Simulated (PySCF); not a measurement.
**H3SiCHF2: NMR shifts at several levels of theory, part 1 of 2**

Aim: compute the NMR shifts of H3SiCHF2 (`FC(F)[SiH3]`) at several levels, and see how far they spread and what each costs.

Programs: PySCF 2.14.0, with density-fitted response routines of our own. Each step states its level of theory. These are calculated values for one molecule in the gas phase, unless marked as measured. Atoms are numbered from 0 throughout.

**The experiment to reproduce.**

From G. Saielli, R. Bini, A. Bagno, Computational 19F NMR. 2. Organic compounds, RSC Adv. 2014, ESI (exp. from Berger-Braun-Kalinowski 1994 and Everett 1995): 19F shift of F0, F2 against CFCl3 (phase not stated) -128.9 ppm.

The results are compared with them further down.

## Step 1: The starting structure

8 atoms, charge 0, multiplicity 1; geometry from: GFN2-xTB.

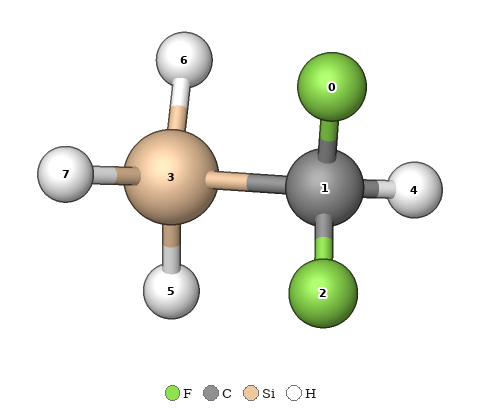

As it starts; fluorine green, carbon grey, silicon light orange, hydrogen white, atoms numbered.

## Step 2: Geometry optimisation at PBE0-D3(BJ)/def2-SVP

Job settings and geometry (Å):

```
{"job": {"xc": "PBE0", "basis": "def2-SVP", "d3": "d3bj", "grid": 1, "kind": "geom"}, "charge": 0, "multiplicity": 1}
F     -1.364910     0.996600    -0.846550
C     -0.933780     0.033540     0.016830
F     -1.437310    -1.143340    -0.452470
Si     1.001560    -0.016100     0.052520
H     -1.428810     0.225460     0.979150
H      1.344680    -1.102160     0.966470
H      1.403630     1.295730     0.551560
H      1.433060    -0.270910    -1.316640
```

Log:

```text
step   0  E = -529.02867800  max force = 0.023905
step   1  E = -529.03087961  max force = 0.003502
step   2  E = -529.03098834  max force = 0.000706
step   3  E = -529.03100000  max force = 0.000335
optimisation converged
```

It took 5.3 s on 1 thread, shared host.

Relaxation path:

| step | energy from step 0 (eV) | largest force component (eV/Å) |
| --- | --- | --- |
| 0 | 0.0000 | 1.2292 |
| 1 | -0.0599 | 0.1801 |
| 2 | -0.0629 | 0.0363 |
| 3 | -0.0632 | 0.0172 |

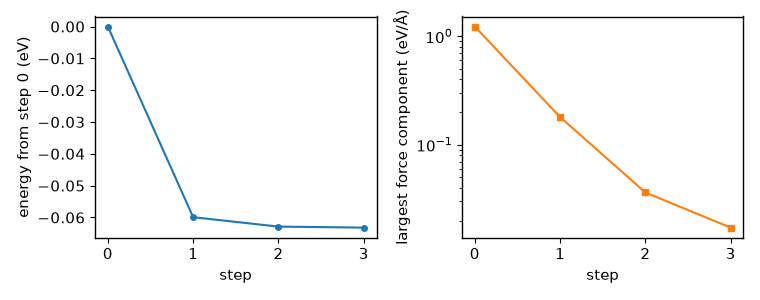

Energy and largest force along the relaxation.

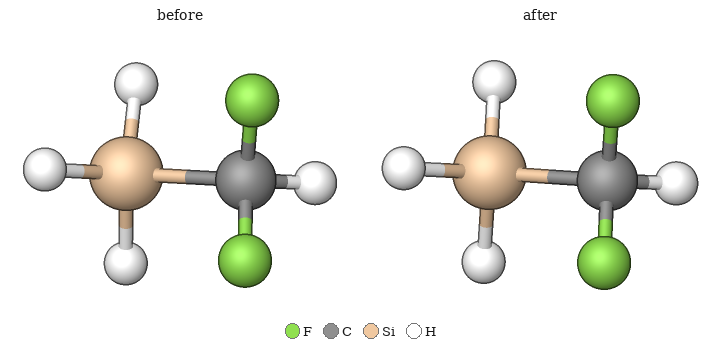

The geometry before (left) and after (right).

Close pairs (by a distance rule), those that changed most:

| bond | before (Å) | after (Å) | change (Å) |
| --- | --- | --- | --- |
| Si3–H6 | 1.460 | 1.491 | +0.031 |
| Si3–H7 | 1.458 | 1.489 | +0.031 |
| Si3–H5 | 1.460 | 1.491 | +0.031 |
| C1–Si3 | 1.936 | 1.922 | -0.014 |
| C1–H4 | 1.099 | 1.107 | +0.008 |
| C1–F2 | 1.363 | 1.359 | -0.004 |
| F0–C1 | 1.363 | 1.359 | -0.004 |

The final coordinates are the input of the step that follows.

| at the end point | value |
| --- | --- |
| point group (found at 0.08 Å tolerance) | Cs |
| rotational constants (GHz, main isotopes) | 8.892, 4.238, 3.150 |
| dipole moment (D) | 1.74 |

## Step 3: NMR shieldings: WP04/pcSseg-2

Job settings and geometry (Å):

```
{"job": {"kind": "nmr", "xc": "WP04", "basis": "pcSseg-2", "pop": false}, "charge": 0, "multiplicity": 1}
F     -1.385402     0.983907    -0.859036
C     -0.966054     0.022634     0.005418
F     -1.422226    -1.176776    -0.441996
Si     0.955043    -0.002637     0.055743
H     -1.444500     0.219891     0.983635
H      1.392251    -1.086763     0.981598
H      1.438562     1.318559     0.550215
H      1.450447    -0.259995    -1.324708
```

Level: GIAO WP04/pcSseg-2 NMR shielding, non-relativistic, gas phase.

Log:

```text
coarse grid: 7368 points
cycle   1  E = -537.3200846129  dE =  2.254e-01  |g| = 1.019e+00  |ddm| = 1.873e+00
cycle   2  E = -537.0404091909  dE =  2.797e-01  |g| = 1.699e+00  |ddm| = 1.057e+00
cycle   3  E = -537.4584109657  dE = -4.180e-01  |g| = 9.598e-02  |ddm| = 7.386e-01
cycle   4  E = -537.4598894567  dE = -1.478e-03  |g| = 3.827e-02  |ddm| = 6.702e-02
cycle   5  E = -537.4602291377  dE = -3.397e-04  |g| = 9.507e-03  |ddm| = 3.109e-02
cycle   6  E = -537.4602462570  dE = -1.712e-05  |g| = 1.219e-03  |ddm| = 6.331e-03
cycle   7  E = -537.4602465151  dE = -2.581e-07  |g| = 2.736e-04  |ddm| = 1.034e-03
final grid: 67832 points
cycle   8  E = -537.4596198383  dE = -7.186e-05  |g| = 5.856e-03  |ddm| = 2.550e-02
cycle   9  E = -537.4596119422  dE =  7.896e-06  |g| = 9.133e-03  |ddm| = 6.391e-03
cycle  10  E = -537.4596257729  dE = -1.383e-05  |g| = 6.767e-04  |ddm| = 3.623e-03
cycle  11  E = -537.4596258272  dE = -5.434e-08  |g| = 2.712e-04  |ddm| = 5.569e-04
cycle  12  E = -537.4596258405  dE = -1.324e-08  |g| = 6.513e-05  |ddm| = 1.998e-04
cycle  13  E = -537.4596258412  dE = -7.032e-10  |g| = 1.704e-05  |ddm| = 4.666e-05
converged SCF energy = -537.4596258412

GIAO shielding tensors (ppm)
atom      isotropic    diamagn.    paramagn.     s11        s22        s33       span
  0 F      322.577     470.378    -147.801    190.654    329.763    447.314    256.660
  1 C       42.683     240.471    -197.788     19.250     47.175     61.625     42.375
  2 F      322.499     470.404    -147.905    190.235    329.534    447.728    257.493
  3 Si     394.327     879.812    -485.485    378.210    388.233    416.538     38.328
  4 H       25.572      28.674      -3.102     23.603     25.838     27.275      3.672
  5 H       28.148      29.321      -1.172     25.636     26.447     32.362      6.727
  6 H       28.146      29.312      -1.166     25.641     26.430     32.367      6.726
  7 H       28.083      29.257      -1.174     25.658     26.693     31.900      6.242
```

It took 9.8 s on 1 thread, shared host.

The references, computed at this level on geometries of the same kind, shield at (ppm): 1H TMS 31.61, 13C TMS 172.1, 29Si TMS 328.0, 19F CFCl3 177.3. Their shielding less the atom's gives the shift. The references are single molecules in the gas phase, so shifts against H2O, NH3, PH3, H3PO4 or CFCl3 are not on the usual liquid scales and can be off by tens of ppm. Atoms listed in one row are averaged.

| atoms | environment | σ (ppm) | δ (ppm) | measured |
| --- | --- | --- | --- | --- |
| C1 | sp3 CH bonded to 2 F and Si | 42.7 | 129.4 | – |
| H4 | hydrogen on an sp3 CH bonded to 2 F and Si | 25.57 | 6.04 | – |
| H5, H6, H7 | hydrogen on a silicon bonded to C | 28.13 | 3.49 | – |
| F0, F2 | fluorine of a CF2 group | 322.5 | -145.2 | -128.9 |
| Si3 | silicon bonded to C, 3 H | 394.3 | -66.3 | – |

Measured values: G. Saielli, R. Bini, A. Bagno, Computational 19F NMR. 2. Organic compounds, RSC Adv. 2014, ESI (exp. from Berger-Braun-Kalinowski 1994 and Everett 1995), against CFCl3.

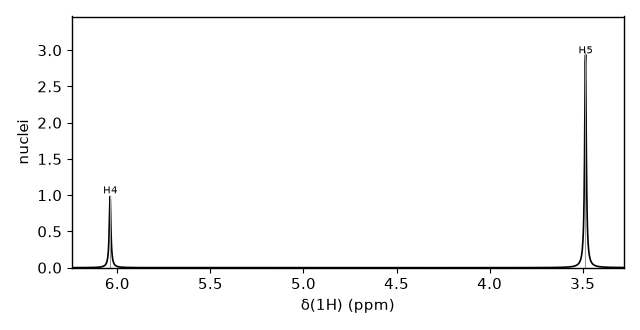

1H lines at the computed shifts, without couplings. Lines are broadened to a width of 0.01 ppm (Lorentzian).

## Step 4: Nuclear shieldings: B97-2/pcSseg-2

Settings changed since step 3:

```diff
@@ -1,2 +1,2 @@
-{"job": {"kind": "nmr", "xc": "WP04", "basis": "pcSseg-2", "pop": false}, "charge": 0, "multiplicity": 1}
+{"job": {"kind": "nmr", "xc": "B97-2", "basis": "pcSseg-2", "pop": false}, "charge": 0, "multiplicity": 1}
 F     -1.385402     0.983907    -0.859036
```

Level: GIAO B97-2/pcSseg-2 NMR shielding, non-relativistic, gas phase.

Log:

```text
coarse grid: 7368 points
cycle   1  E = -529.6587350135  dE =  2.210e-01  |g| = 6.776e-01  |ddm| = 1.875e+00
cycle   2  E = -529.5623044569  dE =  9.643e-02  |g| = 1.057e+00  |ddm| = 6.806e-01
cycle   3  E = -529.7278491642  dE = -1.655e-01  |g| = 3.418e-02  |ddm| = 4.257e-01
cycle   4  E = -529.7280274988  dE = -1.783e-04  |g| = 7.534e-03  |ddm| = 1.871e-02
cycle   5  E = -529.7280362360  dE = -8.737e-06  |g| = 1.501e-03  |ddm| = 4.953e-03
final grid: 67832 points
cycle   6  E = -529.7253748823  dE = -5.977e-05  |g| = 7.638e-03  |ddm| = 2.647e-02
cycle   7  E = -529.7253681346  dE =  6.748e-06  |g| = 9.838e-03  |ddm| = 6.069e-03
cycle   8  E = -529.7253813331  dE = -1.320e-05  |g| = 9.974e-04  |ddm| = 3.953e-03
cycle   9  E = -529.7253814637  dE = -1.306e-07  |g| = 1.816e-04  |ddm| = 4.127e-04
cycle  10  E = -529.7253814704  dE = -6.766e-09  |g| = 5.828e-05  |ddm| = 1.583e-04
cycle  11  E = -529.7253814711  dE = -6.542e-10  |g| = 9.047e-06  |ddm| = 3.642e-05
converged SCF energy = -529.7253814711

GIAO shielding tensors (ppm)
atom      isotropic    diamagn.    paramagn.     s11        s22        s33       span
  0 F      321.540     467.271    -145.731    191.910    316.297    456.415    264.505
  1 C       58.962     239.126    -180.164     37.308     62.184     77.395     40.088
  2 F      321.428     467.298    -145.870    191.383    316.041    456.860    265.477
  3 Si     418.535     878.365    -459.830    400.069    408.755    446.782     46.713
  4 H       25.147      28.386      -3.239     23.084     25.249     27.108      4.024
  5 H       27.503      28.750      -1.247     24.873     25.722     31.914      7.041
  6 H       27.500      28.742      -1.242     24.878     25.704     31.918      7.040
  7 H       27.453      28.695      -1.243     24.961     25.972     31.425      6.465
```

Wall time 9.6 s (1 thread, shared host).

This run: δ C1 124.5, F0 -144.1, Si3 -70.9, H4 6.21, H5 3.87 ppm (means over like atoms).

## Step 5: Nuclear shieldings: BHandHLYP/pcSseg-2

Settings changed since step 4:

```diff
@@ -1,2 +1,2 @@
-{"job": {"kind": "nmr", "xc": "B97-2", "basis": "pcSseg-2", "pop": false}, "charge": 0, "multiplicity": 1}
+{"job": {"kind": "nmr", "xc": "BHandHLYP", "basis": "pcSseg-2", "pop": false}, "charge": 0, "multiplicity": 1}
 F     -1.385402     0.983907    -0.859036
```

Level: GIAO BHandHLYP/pcSseg-2 NMR shielding, non-relativistic, gas phase.

Log:

```text
coarse grid: 7368 points
cycle   1  E = -529.6080974803  dE =  2.197e-01  |g| = 6.815e-01  |ddm| = 1.840e+00
cycle   2  E = -529.5961042696  dE =  1.199e-02  |g| = 7.891e-01  |ddm| = 5.624e-01
cycle   3  E = -529.6877869826  dE = -9.168e-02  |g| = 3.603e-02  |ddm| = 2.892e-01
cycle   4  E = -529.6880422100  dE = -2.552e-04  |g| = 1.410e-02  |ddm| = 3.371e-02
cycle   5  E = -529.6880796365  dE = -3.743e-05  |g| = 3.438e-03  |ddm| = 1.149e-02
cycle   6  E = -529.6880824324  dE = -2.796e-06  |g| = 5.723e-04  |ddm| = 2.667e-03
final grid: 67832 points
cycle   7  E = -529.6875627741  dE = -1.705e-05  |g| = 2.399e-03  |ddm| = 1.136e-02
cycle   8  E = -529.6875627377  dE =  3.638e-08  |g| = 2.455e-03  |ddm| = 1.878e-03
cycle   9  E = -529.6875635691  dE = -8.315e-07  |g| = 1.863e-04  |ddm| = 8.752e-04
cycle  10  E = -529.6875635739  dE = -4.766e-09  |g| = 5.114e-05  |ddm| = 1.278e-04
cycle  11  E = -529.6875635742  dE = -3.139e-10  |g| = 8.078e-06  |ddm| = 3.342e-05
converged SCF energy = -529.6875635742

GIAO shielding tensors (ppm)
atom      isotropic    diamagn.    paramagn.     s11        s22        s33       span
  0 F      337.380     467.423    -130.044    205.401    333.381    473.357    267.955
  1 C       63.015     237.579    -174.564     42.424     66.716     79.904     37.480
  2 F      337.290     467.448    -130.158    204.913    333.164    473.792    268.878
  3 Si     415.474     876.394    -460.920    397.377    405.540    443.504     46.126
  4 H       25.531      28.566      -3.035     23.348     25.630     27.615      4.266
  5 H       27.621      28.497      -0.876     24.951     25.792     32.119      7.168
  6 H       27.618      28.490      -0.872     24.957     25.775     32.124      7.167
  7 H       27.535      28.397      -0.862     24.953     26.025     31.629      6.676
```

It took 9.4 s on 1 thread, shared host.

This run: δ C1 121.3, F0 -135.3, Si3 -69.7, H4 5.92, H5 3.86 ppm (means over like atoms).

## Step 6: NMR shieldings: CAM-B3LYP/pcSseg-2

Settings changed since step 5:

```diff
@@ -1,2 +1,2 @@
-{"job": {"kind": "nmr", "xc": "BHandHLYP", "basis": "pcSseg-2", "pop": false}, "charge": 0, "multiplicity": 1}
+{"job": {"kind": "nmr", "xc": "CAM-B3LYP", "basis": "pcSseg-2", "pop": false}, "charge": 0, "multiplicity": 1}
 F     -1.385402     0.983907    -0.859036
```

With the program's defaults for keys left out, this is: GIAO CAM-B3LYP/pcSseg-2 NMR shielding, non-relativistic, gas phase.

Log:

```text
coarse grid: 7368 points
cycle   1  E = -529.6492088149  dE =  2.239e-01  |g| = 7.151e-01  |ddm| = 1.842e+00
cycle   2  E = -529.6060613590  dE =  4.315e-02  |g| = 9.457e-01  |ddm| = 6.232e-01
cycle   3  E = -529.7332748176  dE = -1.272e-01  |g| = 3.999e-02  |ddm| = 3.325e-01
cycle   4  E = -529.7335238181  dE = -2.490e-04  |g| = 1.463e-02  |ddm| = 3.404e-02
cycle   5  E = -529.7335623906  dE = -3.857e-05  |g| = 4.199e-03  |ddm| = 1.266e-02
cycle   6  E = -529.7335665633  dE = -4.173e-06  |g| = 7.183e-04  |ddm| = 3.405e-03
final grid: 67832 points
cycle   7  E = -529.7324069768  dE = -3.075e-05  |g| = 3.444e-03  |ddm| = 1.425e-02
cycle   8  E = -529.7324063676  dE =  6.091e-07  |g| = 4.044e-03  |ddm| = 2.705e-03
cycle   9  E = -529.7324085711  dE = -2.203e-06  |g| = 2.726e-04  |ddm| = 1.373e-03
cycle  10  E = -529.7324085803  dE = -9.167e-09  |g| = 7.724e-05  |ddm| = 1.792e-04
cycle  11  E = -529.7324085810  dE = -6.929e-10  |g| = 1.788e-05  |ddm| = 5.052e-05
converged SCF energy = -529.7324085810

GIAO shielding tensors (ppm)
atom      isotropic    diamagn.    paramagn.     s11        s22        s33       span
  0 F      323.864     467.389    -143.524    191.088    316.175    464.330    273.242
  1 C       54.862     237.579    -182.717     33.240     57.985     73.361     40.120
  2 F      323.749     467.413    -143.664    190.550    315.924    464.774    274.224
  3 Si     402.955     877.246    -474.291    382.747    391.031    435.087     52.339
  4 H       25.152      28.563      -3.411     23.032     25.340     27.083      4.051
  5 H       27.433      28.351      -0.917     24.787     25.640     31.874      7.087
  6 H       27.431      28.345      -0.914     24.792     25.623     31.878      7.085
  7 H       27.372      28.261      -0.889     24.858     25.885     31.372      6.514
```

It took 12 s on 1 thread, shared host.

This run: δ C1 127.7, F0 -137.8, Si3 -74.0, H4 6.19, H5 3.92 ppm (means over like atoms).

## Step 7: Nuclear shieldings: wB97X-D/pcSseg-2

Settings changed since step 6:

```diff
@@ -1,2 +1,2 @@
-{"job": {"kind": "nmr", "xc": "CAM-B3LYP", "basis": "pcSseg-2", "pop": false}, "charge": 0, "multiplicity": 1}
+{"job": {"kind": "nmr", "xc": "wB97X-D", "basis": "pcSseg-2", "pop": false}, "charge": 0, "multiplicity": 1}
 F     -1.385402     0.983907    -0.859036
```

Level: GIAO wB97X-D/pcSseg-2 NMR shielding, non-relativistic, gas phase.

Log:

```text
coarse grid: 7368 points
cycle   1  E = -529.6213454649  dE =  2.188e-01  |g| = 7.278e-01  |ddm| = 1.851e+00
cycle   2  E = -529.6034469587  dE =  1.790e-02  |g| = 8.739e-01  |ddm| = 6.003e-01
cycle   3  E = -529.7115662884  dE = -1.081e-01  |g| = 3.964e-02  |ddm| = 3.009e-01
cycle   4  E = -529.7118834284  dE = -3.171e-04  |g| = 1.504e-02  |ddm| = 3.820e-02
cycle   5  E = -529.7119348965  dE = -5.147e-05  |g| = 3.880e-03  |ddm| = 1.538e-02
cycle   6  E = -529.7119390287  dE = -4.132e-06  |g| = 8.048e-04  |ddm| = 4.085e-03
final grid: 67832 points
cycle   7  E = -529.7171281876  dE = -1.351e-04  |g| = 9.852e-03  |ddm| = 2.907e-02
cycle   8  E = -529.7171264364  dE =  1.751e-06  |g| = 1.081e-02  |ddm| = 7.340e-03
cycle   9  E = -529.7171410512  dE = -1.461e-05  |g| = 5.373e-04  |ddm| = 3.449e-03
cycle  10  E = -529.7171411033  dE = -5.209e-08  |g| = 2.808e-04  |ddm| = 4.731e-04
cycle  11  E = -529.7171411198  dE = -1.650e-08  |g| = 3.815e-05  |ddm| = 1.927e-04
cycle  12  E = -529.7171411202  dE = -4.112e-10  |g| = 1.153e-05  |ddm| = 3.908e-05
converged SCF energy = -529.7171411202

GIAO shielding tensors (ppm)
atom      isotropic    diamagn.    paramagn.     s11        s22        s33       span
  0 F      326.585     466.516    -139.931    195.458    319.724    464.573    269.115
  1 C       59.401     239.438    -180.037     37.572     61.640     78.992     41.419
  2 F      326.469     466.541    -140.072    194.921    319.483    465.002    270.081
  3 Si     412.345     877.809    -465.464    393.083    401.488    442.465     49.382
  4 H       25.230      28.407      -3.177     23.155     25.316     27.219      4.064
  5 H       27.434      28.506      -1.072     24.768     25.622     31.912      7.144
  6 H       27.431      28.499      -1.068     24.774     25.604     31.916      7.142
  7 H       27.369      28.410      -1.041     24.828     25.866     31.415      6.587
```

Wall time 13 s (1 thread, shared host).

In short: δ C1 125.0, F0 -140.1, Si3 -71.6, H4 6.13, H5 3.94 ppm (means over like atoms).

## Step 8: NMR shieldings: LC-wPBE/pcSseg-2

Settings changed since step 7:

```diff
@@ -1,2 +1,2 @@
-{"job": {"kind": "nmr", "xc": "wB97X-D", "basis": "pcSseg-2", "pop": false}, "charge": 0, "multiplicity": 1}
+{"job": {"kind": "nmr", "xc": "LC-wPBE", "basis": "pcSseg-2", "pop": false}, "charge": 0, "multiplicity": 1}
 F     -1.385402     0.983907    -0.859036
```

Level: GIAO LC-wPBE/pcSseg-2 NMR shielding, non-relativistic, gas phase.

Log:

```text
coarse grid: 7368 points
cycle   1  E = -529.4580751710  dE =  2.299e-01  |g| = 7.586e-01  |ddm| = 1.842e+00
cycle   2  E = -529.4600427273  dE = -1.968e-03  |g| = 8.539e-01  |ddm| = 5.978e-01
cycle   3  E = -529.5608926626  dE = -1.008e-01  |g| = 5.094e-02  |ddm| = 2.787e-01
cycle   4  E = -529.5614523135  dE = -5.597e-04  |g| = 1.861e-02  |ddm| = 4.649e-02
cycle   5  E = -529.5615483759  dE = -9.606e-05  |g| = 4.382e-03  |ddm| = 2.170e-02
cycle   6  E = -529.5615547585  dE = -6.383e-06  |g| = 1.062e-03  |ddm| = 5.441e-03
final grid: 67832 points
cycle   7  E = -529.5697591023  dE = -1.153e-04  |g| = 1.022e-02  |ddm| = 2.449e-02
cycle   8  E = -529.5697584916  dE =  6.107e-07  |g| = 1.093e-02  |ddm| = 6.695e-03
cycle   9  E = -529.5697731223  dE = -1.463e-05  |g| = 6.204e-04  |ddm| = 3.254e-03
cycle  10  E = -529.5697731605  dE = -3.817e-08  |g| = 2.057e-04  |ddm| = 4.551e-04
cycle  11  E = -529.5697731724  dE = -1.192e-08  |g| = 3.650e-05  |ddm| = 2.184e-04
cycle  12  E = -529.5697731735  dE = -1.083e-09  |g| = 1.641e-05  |ddm| = 9.461e-05
cycle  13  E = -529.5697731736  dE = -6.537e-11  |g| = 6.701e-06  |ddm| = 1.748e-05
converged SCF energy = -529.5697731736

GIAO shielding tensors (ppm)
atom      isotropic    diamagn.    paramagn.     s11        s22        s33       span
  0 F      332.751     466.185    -133.434    202.371    322.284    473.598    271.227
  1 C       61.018     239.193    -178.175     38.732     62.072     82.250     43.518
  2 F      332.647     466.211    -133.564    201.866    322.049    474.026    272.160
  3 Si     415.177     877.590    -462.413    395.463    403.749    446.319     50.856
  4 H       25.182      28.626      -3.444     23.054     25.203     27.290      4.236
  5 H       27.423      28.469      -1.046     24.716     25.580     31.973      7.257
  6 H       27.420      28.462      -1.042     24.722     25.563     31.977      7.255
  7 H       27.351      28.371      -1.021     24.757     25.827     31.468      6.712
```

It took 18 s on 1 thread, shared host.

Key values: δ C1 127.3, F0 -129.1, Si3 -68.5, H4 6.13, H5 3.92 ppm (means over like atoms).

## Step 9: Shielding tensors: PBE0/STO-3G

Settings changed since step 8:

```diff
@@ -1,2 +1,2 @@
-{"job": {"kind": "nmr", "xc": "LC-wPBE", "basis": "pcSseg-2", "pop": false}, "charge": 0, "multiplicity": 1}
+{"job": {"kind": "nmr", "xc": "PBE0", "basis": "STO-3G", "pop": true}, "charge": 0, "multiplicity": 1}
 F     -1.385402     0.983907    -0.859036
```

With the program's defaults for keys left out, this is: GIAO PBE0/STO-3G NMR shielding, non-relativistic, gas phase.

Log:

```text
coarse grid: 7368 points
cycle   1  E = -522.5621959532  dE =  1.087e-01  |g| = 5.066e-01  |ddm| = 3.207e+00
cycle   2  E = -522.5704580170  dE = -8.262e-03  |g| = 5.363e-01  |ddm| = 1.396e+00
cycle   3  E = -522.6548901284  dE = -8.443e-02  |g| = 2.139e-02  |ddm| = 6.730e-01
cycle   4  E = -522.6550777813  dE = -1.877e-04  |g| = 6.982e-03  |ddm| = 5.847e-02
cycle   5  E = -522.6550962930  dE = -1.851e-05  |g| = 9.259e-04  |ddm| = 1.274e-02
cycle   6  E = -522.6550966608  dE = -3.678e-07  |g| = 1.184e-04  |ddm| = 1.902e-03
final grid: 67832 points
cycle   7  E = -522.6154293724  dE = -4.683e-06  |g| = 3.233e-03  |ddm| = 1.003e-02
cycle   8  E = -522.6154294746  dE = -1.021e-07  |g| = 3.212e-03  |ddm| = 7.885e-03
cycle   9  E = -522.6154325442  dE = -3.070e-06  |g| = 9.361e-05  |ddm| = 3.962e-03
cycle  10  E = -522.6154325477  dE = -3.513e-09  |g| = 2.070e-05  |ddm| = 1.985e-04
cycle  11  E = -522.6154325479  dE = -1.875e-10  |g| = 1.720e-06  |ddm| = 4.163e-05
converged SCF energy = -522.6154325479

GIAO shielding tensors (ppm)
atom      isotropic    diamagn.    paramagn.     s11        s22        s33       span
  0 F      423.055     454.295     -31.240    355.699    413.138    500.328    144.630
  1 C      148.791     252.300    -103.509    112.813    152.122    181.437     68.624
  2 F      423.053     454.316     -31.262    355.601    413.087    500.472    144.871
  3 Si     598.451     869.048    -270.597    581.604    594.879    618.871     37.267
  4 H       29.508      30.238      -0.730     26.581     27.589     34.354      7.773
  5 H       30.716      30.862      -0.146     26.998     28.336     36.814      9.816
  6 H       30.719      30.854      -0.135     27.014     28.323     36.820      9.806
  7 H       30.544      30.835      -0.291     26.675     28.430     36.525      9.850
```

Run time: 1.3 s. Hardware: 1 thread, shared host.

This run: δ C1 85.9, F0 -118.7, Si3 -80.9, H4 3.10, H5 1.95 ppm (means over like atoms).

(Continued in part 2 of 2.)
